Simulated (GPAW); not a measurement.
# GaAs (P6_3mc): one start, several treatments of the self-energy

Aim: compare treatments of exchange, screening and correlation for the gap of GaAs (P6_3mc).

Method: LDA and many-body steps on it, plane waves, in GPAW 26.7.0.

## 1. Starting point

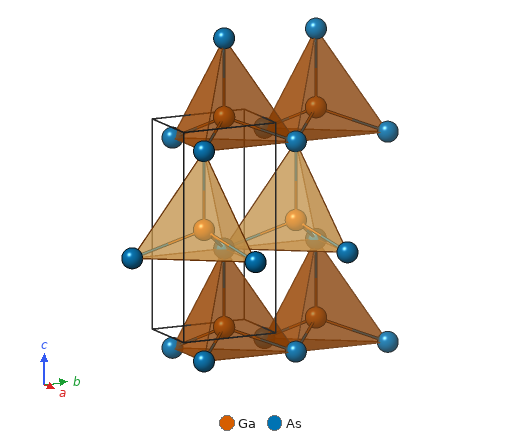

The cell as given, slightly off an axis (gallium orange, arsenic blue). 1×2×1 cells are drawn. Some periodic images of atoms are drawn too.

As a file:

```cif
data_structure
_symmetry_space_group_name_H-M 'P6_3mc'
_symmetry_Int_Tables_number 186
_cell_length_a 3.9936
_cell_length_b 3.9936
_cell_length_c 6.5861
_cell_angle_alpha 90.000
_cell_angle_beta 90.000
_cell_angle_gamma 120.000
_cell_volume 90.97
loop_
_atom_site_label
_atom_site_type_symbol
_atom_site_symmetry_multiplicity
_atom_site_Wyckoff_symbol
_atom_site_fract_x
_atom_site_fract_y
_atom_site_fract_z
_atom_site_occupancy
Ga1 Ga 2 b 0.33333 0.66667 0.00000 1
As1 As 2 b 0.33333 0.66667 0.37402 1
```

The cell and positions are those that the Materials Project relaxed with its own functionals (PBE, PBE+U or r2SCAN), kept fixed. This is not the form that GaAs usually takes at ambient conditions.

## 2. Empty states on the mesh, 3×3×2 mesh, 216 bands

This step: GPAW 26.7.0; DFT, LDA, plane waves, PAW.

The sums over transitions need many empty states on a uniform mesh; this step solves for them.

Contents of run.py:

```python
import json
import numpy as np
from gpaw.mpi import world
from gpaw import GPAW

calc = GPAW('gs.gpw').fixed_density(kpts={'size': (3, 3, 2), 'gamma': True},
    parallel={'domain': 1, 'band': 1},
    txt='nscf.txt')
calc.diagonalize_full_hamiltonian(nbands=216)
calc.write('full.gpw', mode='all')
res = {}
kpts = calc.get_ibz_k_points()
res['kpts'] = kpts
res['eigenvalues'] = [calc.get_eigenvalues(kpt=k) for k in range(len(kpts))]
res['n_electrons'] = calc.get_number_of_electrons()

if world.rank == 0:
    with open('result.json', 'w') as f:
        json.dump(res, f, default=lambda x: x.tolist())
```

The run is started by

```
> mpirun -n 4 gpaw python run.py
```

Numbers of over 12 decimals in the logs are rounded to 6 here.

The log of the run:

```text
Diagonalizing LCAO Hamiltonian
Converting LCAO to pw mode
convergence criteria:
- Maximum integral of absolute [eigenst]ate change: 4e-08 eV^2 / valence electron
maximum number of iterations: 100

SCF iterations
|iter     |     time |      energy | eigst |  dens |
|iter:   1|  |             | +0.29 |       |
|iter:   2|  |             | -1.47 |       |
|iter:   3|  |             | -3.07 |       |
|iter:   4|  |             | -4.18 |       |
|iter:   5|  |             | -5.43 |       |
|iter:   6|  |             | -6.39 |       |
|iter:   7|  |             | -7.50c|       |
SCF steps: 7
  __  _  _
 | _ |_)|_||  |
 |__||  | ||/\| - 26.7.0

Input parameters:
  mode=PW(ecut=450.000000),
  convergence={'density': 1e-06, 'bands': -3},
  gpts=array([20, 20, 35]),
  kpts=MonkhorstPack(size=(3, 3, 2), gamma=True),
  maxiter=100,
  nbands=16,
  occupations=Occupations(name='fermi-dirac', width=0.001, fixmagmom=False),
  parallel={'domain': 1, 'band': 1},
  xc=XC(name='LDA')
Matrix size: 1967x1967
# Writing to full.gpw (mode='all')
  [... matrices ...]

timing:  # [seconds]
  Total: 26.172  # ━━━━━━━━━━━━━━━━━━━━━━━━━━━━━━━━━━━━━━━━━━━━━━━━━━━━━━━━━━
```

Run time: 31 s. Hardware: 4 MPI ranks of Arm Neoverse N1, shared host; peak memory 1.6 GiB; 2.1 min of CPU time.

This step gave:

| Quantity | Value |
| --- | --- |
| gap | 0.3115 eV |
| k of the valence top | 0, 0, 0 |
| k of the conduction bottom | 0, 0, 0 |
| least direct gap | 0.3115 eV |
| k points computed | 6 |
| lowest point of the top converged band, above the valence top | 90.4217 eV |

On this mesh the gap is 0.312 eV.

## 3. G0W0, Godby-Needs plasmon pole

G0W0 replaces the xc potential by the self-energy, built once from these orbitals. Only a window of levels is corrected, while the sums run over the empty bands that the input names.

This step: G0W0 with a vertex from the rALDA kernel on LDA, plane waves, PAW.

Contents of run.py:

```python
import json
import numpy as np
from gpaw.mpi import world
from gpaw.response.g0w0 import G0W0

gw = G0W0('full.gpw',
    filename='gw',
    kpts=[0],
    bands=(6, 10),
    ecut=100,
    nbands=206,
    integrate_gamma='WS',
    ppa=True,
    xc='rALDA',
    fxc_mode=None,
    fxc_modes=['GWP', 'GWS', 'GWG'],
    do_GW_too=True)
gw.calculate()
res = {mode: {k: v for k, v in r.items() if k != 'sigma_eskwn'}
       for mode, r in gw.all_results.items()}

if world.rank == 0:
    with open('result.json', 'w') as f:
        json.dump(res, f, default=lambda x: x.tolist())
```

The run is started by

```
> mpirun -n 4 gpaw python run.py
```

The log of the run:

```text
Using integrator: PointIntegrator
FrequencyGridDescriptor(from 0.000+0.000j to 0.000+27.211j eV, 2 points)
Nonperiodic BCs:  [False False False]
Using integrator: PointIntegrator
FrequencyGridDescriptor(from 0.000+0.000j to 0.000+27.211j eV, 2 points)
Nonperiodic BCs:  [False False False]
  ___  _ _ _
 |   || | | |
 | | || | | |
 |__ ||_____|
 |___|

BZ k-points: Symmetries present (total): 6

  [... matrices ...]
18 k-points: 3 x 3 x 2 Monkhorst-Pack grid + [0.000000,0.000000,1/4]
6 k-points in the irreducible part of the Brillouin zone
       k-points in crystal coordinates                weights
   0:     0.00000000    0.00000000    0.00000000          1/18
   1:     0.00000000    0.00000000    0.50000000          1/18
   2:     0.33333333    0.00000000    0.00000000          6/18
   3:     0.33333333    0.00000000    0.50000000          6/18
   4:     0.33333333    0.33333333    0.00000000          2/18
   5:     0.33333333    0.33333333    0.50000000          2/18

Distributing spins, k-points and bands (1 x 1 x 4) over 4 processes
Number of blocks: 1

Quasi particle states:
k-points (IBZ indices): [0]
Band range: (6, 10)
  [... matrices ...]
Computational parameters:
Plane wave cut-off: 100 eV
Number of bands: 206
Coulomb cutoff: None
Broadening: 0.1 eV

fxc modes: GW, GWG, GWP, GWS
Kernel: rALDA
Using Godby-Needs plasmon-pole approximation:
  Fitting energy: i*E0, E0 = 1.000 Hartree
Summing all q:

Calculating screened Coulomb potential
No Coulomb truncation
FrequencyGridDescriptor(from 0.000+0.000j to 0.000+27.211j eV, 2 points)
Removing empty qpoint cache files...

Calculating chi0 body with:
    Ground state adapter containing:
    Number of spins: 1
    Number of kpoints: 18
    Number of irreducible kpoints: 6
    Number of completely occupied states: 8
    Number of partially occupied states: 8
    Occupied states memory: 1.708984375 M / cpu

    Linear response parametrization:
    q_c: [0.0, 0.0, 0.0]
    Number of frequency points: 2
    Planewave cutoff: 100.0
    Number of bands: 206
    Number of planewaves: 209
    Broadening (eta): 1e-06
    comm.size: 4
    kncomm.size: 4
    blockcomm.size: 1

    Memory estimate of potentially large arrays:
        chi0_wGG: 1.333038 M / cpu
Integrating chi0 body.

Symmetries of q_c:
    Direct symmetries (Uq -> q): 6
    Indirect symmetries (TUq -> q): 6
In total 12 allowed symmetries.

  [... matrices ...]
6 groups of equivalent kpoints. 66.666667% reduction.

Integral kind: response function
Integrating chi0 head and wings.

Symmetries of q_c:
    Direct symmetries (Uq -> q): 6
    Indirect symmetries (TUq -> q): 6
In total 12 allowed symmetries.

  [... matrices ...]
6 groups of equivalent kpoints. 66.666667% reduction.

Integral kind: response function wings
Calculating rALDA kernel at 100.0 eV cutoff
q point 0 complete
q point 1 complete
q point 2 complete
q point 3 complete
q point 4 complete
q point 5 complete

Calculating chi0 body with:
    Ground state adapter containing:
    Number of spins: 1
    Number of kpoints: 18
    Number of irreducible kpoints: 6
[... the further q-points ...]

Results:
f:      Occupation numbers
eps:     KS-eigenvalues [eV]
vxc:     KS vxc [eV]
exx:     Exact exchange [eV]
sigma:   Self-energies [eV]
dsigma:  Self-energy derivatives
Z:       Renormalization factors
qp:      QP-energies [eV]

k-point 0 (0): (0.000, 0.000, 0.000)                GWP
band       f     eps     vxc     exx   sigma  dsigma       Z      qp
                                                                  GWP
   6   1.000   4.644 -15.253 -16.772   1.289  -0.288   0.776   4.466
   7   1.000   4.644 -15.253 -16.772   1.289  -0.288   0.776   4.466
   8   0.000   4.956 -16.677 -11.890  -3.469  -0.274   0.785   5.990
   9   0.000   5.239 -13.847  -9.165  -3.809  -0.273   0.786   5.924
                                                                  GWS
   6   1.000   4.644 -15.253 -16.772   1.739  -0.252   0.799   4.820
   7   1.000   4.644 -15.253 -16.772   1.739  -0.252   0.799   4.820
[...]
GWG
[...]
GW
[...]
7   1.000   4.644 -15.253 -16.772   1.357  -0.274   0.785   4.517
   8   0.000   4.956 -16.677 -11.890  -3.371  -0.261   0.793   6.079
   9   0.000   5.239 -13.847  -9.165  -3.697  -0.259   0.794   6.021
```

Elapsed: 4.7 min, on 4 MPI ranks; peak memory 4.7 GiB; 19 min of CPU time.

Numbers from this step:

| Property | Result |
| --- | --- |
| gap with the vertex in the polarisability | 1.459 eV |
| gap with the vertex in the self-energy | 1.540 eV |
| gap with the vertex in both | 1.495 eV |
| G0W0 gap on the points computed | 1.504 eV |
| least direct G0W0 gap on the computed points | 1.504 eV |
| Z at the valence top | 0.7851 |
| Z at the conduction bottom | 0.7945 |
| starting gap on the mesh | 0.3115 eV |
| k of the valence top | 0, 0, 0 |
| k of the conduction bottom | 0, 0, 0 |

The gap on the mesh goes from 0.31 eV to 1.50 eV, a correction of +1.19 eV.

## 4. G0W0 with rALDA vertex

run.py, as its differences from that of step 3:

```diff
@@ -9,4 +9,4 @@
     bands=(6, 10),
-    ecut=100,
-    nbands=206,
+    ecut=60,
+    nbands=96,
     integrate_gamma='WS',
@@ -14,5 +14,3 @@
     xc='rALDA',
-    fxc_mode=None,
-    fxc_modes=['GWP', 'GWS', 'GWG'],
-    do_GW_too=True)
+    fxc_mode='GWG')
 gw.calculate()
```

The run is started by

```
> mpirun -n 4 gpaw python run.py
```

The log of the run:

```text
Using integrator: PointIntegrator
FrequencyGridDescriptor(from 0.000+0.000j to 0.000+27.211j eV, 2 points)
Nonperiodic BCs:  [False False False]
Using integrator: PointIntegrator
FrequencyGridDescriptor(from 0.000+0.000j to 0.000+27.211j eV, 2 points)
Nonperiodic BCs:  [False False False]
  ___  _ _ _
 |   || | | |
 | | || | | |
 |__ ||_____|
 |___|

BZ k-points: Symmetries present (total): 6

  [... matrices ...]
18 k-points: 3 x 3 x 2 Monkhorst-Pack grid + [0.000000,0.000000,1/4]
6 k-points in the irreducible part of the Brillouin zone
       k-points in crystal coordinates                weights
   0:     0.00000000    0.00000000    0.00000000          1/18
   1:     0.00000000    0.00000000    0.50000000          1/18
   2:     0.33333333    0.00000000    0.00000000          6/18
   3:     0.33333333    0.00000000    0.50000000          6/18
   4:     0.33333333    0.33333333    0.00000000          2/18
   5:     0.33333333    0.33333333    0.50000000          2/18

Distributing spins, k-points and bands (1 x 1 x 4) over 4 processes
Number of blocks: 1

Quasi particle states:
k-points (IBZ indices): [0]
Band range: (6, 10)
  [... matrices ...]
Computational parameters:
Plane wave cut-off: 60 eV
Number of bands: 96
Coulomb cutoff: None
Broadening: 0.1 eV

fxc modes: GWG
Kernel: rALDA
Using Godby-Needs plasmon-pole approximation:
  Fitting energy: i*E0, E0 = 1.000 Hartree
Summing all q:

Calculating screened Coulomb potential
No Coulomb truncation
FrequencyGridDescriptor(from 0.000+0.000j to 0.000+27.211j eV, 2 points)
Removing empty qpoint cache files...

Calculating chi0 body with:
    Ground state adapter containing:
    Number of spins: 1
    Number of kpoints: 18
    Number of irreducible kpoints: 6
    Number of completely occupied states: 8
    Number of partially occupied states: 8
    Occupied states memory: 1.708984375 M / cpu

    Linear response parametrization:
    q_c: [0.0, 0.0, 0.0]
    Number of frequency points: 2
    Planewave cutoff: 60.0
    Number of bands: 96
    Number of planewaves: 99
    Broadening (eta): 1e-06
    comm.size: 4
    kncomm.size: 4
    blockcomm.size: 1

    Memory estimate of potentially large arrays:
        chi0_wGG: 0.299103 M / cpu
Integrating chi0 body.

Symmetries of q_c:
    Direct symmetries (Uq -> q): 6
    Indirect symmetries (TUq -> q): 6
In total 12 allowed symmetries.

  [... matrices ...]
6 groups of equivalent kpoints. 66.666667% reduction.

Integral kind: response function
Integrating chi0 head and wings.

Symmetries of q_c:
    Direct symmetries (Uq -> q): 6
    Indirect symmetries (TUq -> q): 6
In total 12 allowed symmetries.

  [... matrices ...]
6 groups of equivalent kpoints. 66.666667% reduction.

Integral kind: response function wings
Calculating rALDA kernel at 60.0 eV cutoff
q point 0 complete
q point 1 complete
q point 2 complete
q point 3 complete
q point 4 complete
q point 5 complete

Calculating chi0 body with:
    Ground state adapter containing:
    Number of spins: 1
    Number of kpoints: 18
    Number of irreducible kpoints: 6
[... the further q-points ...]

Results:
f:      Occupation numbers
eps:     KS-eigenvalues [eV]
vxc:     KS vxc [eV]
exx:     Exact exchange [eV]
sigma:   Self-energies [eV]
dsigma:  Self-energy derivatives
Z:       Renormalization factors
qp:      QP-energies [eV]

k-point 0 (0): (0.000, 0.000, 0.000)                GWG
band       f     eps     vxc     exx   sigma  dsigma       Z      qp
                                                                  GWG
   6   1.000   4.644 -15.253 -16.772   1.878  -0.259   0.794   4.930
   7   1.000   4.644 -15.253 -16.772   1.878  -0.259   0.794   4.930
   8   0.000   4.956 -16.677 -11.890  -2.963  -0.249   0.801   6.415
   9   0.000   5.239 -13.847  -9.165  -3.253  -0.245   0.803   6.387
```

Wall time 70 s (4 MPI ranks); peak memory 3.1 GiB; 4.6 min of CPU time.

This step gave:

```
quasiparticle gap on the points computed              : 1.457 eV
least direct quasiparticle gap on the computed points : 1.457 eV
Z at the valence top                                  : 0.7944
Z at the conduction bottom                            : 0.8034
starting gap on the mesh                              : 0.3115 eV
k of the valence top                                  : 0, 0, 0
k of the conduction bottom                            : 0, 0, 0
```

Against G0W0 in GPAW (3×3×2 mesh, 206 bands, screening to 100 eV, Godby-Needs plasmon pole), the gap moves by −0.047 eV.

## 5. The runs together

Times are wall times on 4 MPI ranks of Arm Neoverse N1, shared host, good to a factor of about two.

| run | mesh | bands | screening cutoff (eV) | DFT gap (eV) | gap on the mesh (eV) | direct (eV) | time |
| --- | --- | --- | --- | --- | --- | --- | --- |
| G0W0, Godby-Needs plasmon pole | 3×3×2 | 206 | 100 | 0.312 | 1.504 | 1.504 | 4.7 min |
| G0W0 with rALDA vertex | 3×3×2 | 96 | 60 | 0.312 | 1.457 | 1.457 | 70 s |

## 6. Summary of results

- G0W0, Godby-Needs plasmon pole: 1.504 eV
- G0W0 with rALDA vertex: 1.457 eV
- known limits: not at the basis limit; no spin-orbit coupling; coarse k mesh

What this shows: G0W0 with rALDA vertex: −0.047 eV against G0W0, Godby-Needs plasmon pole, at other bands or cutoff, so not like for like. With the rALDA kernel as a vertex the gap is 1.46 eV (in the polarisability), 1.54 eV (in the self-energy) and 1.50 eV (in both), against 1.50 eV without. Bands and cutoff are finite, so the gap is not at the basis limit. The miss can reach some tenths of an eV and take either sign; the mesh is an error of its own. These stock PAW sets were not made for GW; the filled d or f shell of As and Ga lies in the frozen core, which bears on start and correction. In the G0W0 runs levels were corrected at 1 k point alone, so a gap called «on the mesh» is the least over those, and an edge elsewhere would be missed. The 3×3×2 mesh is coarse for this cell, which bears on the long-range parts of exchange and screening. The many-body steps are scalar-relativistic: spin-orbit coupling is not in them.

[Paths, hosts, dates, memory and timing lines, banners, echoed tables and standing remarks are left out of the program output.]

[Logs are printed without paths, hosts, clocks, repeated set-up lines and the standing remarks that a program may print on its own settings, such as how far it seeks lower states.]

[Runs of the session that timed out or met a known fault of the program may be left out.]

[Hosts, paths, dates, database ids (printed as entryN), source tags and the programs' standing remarks are cut or masked in the printed files.]
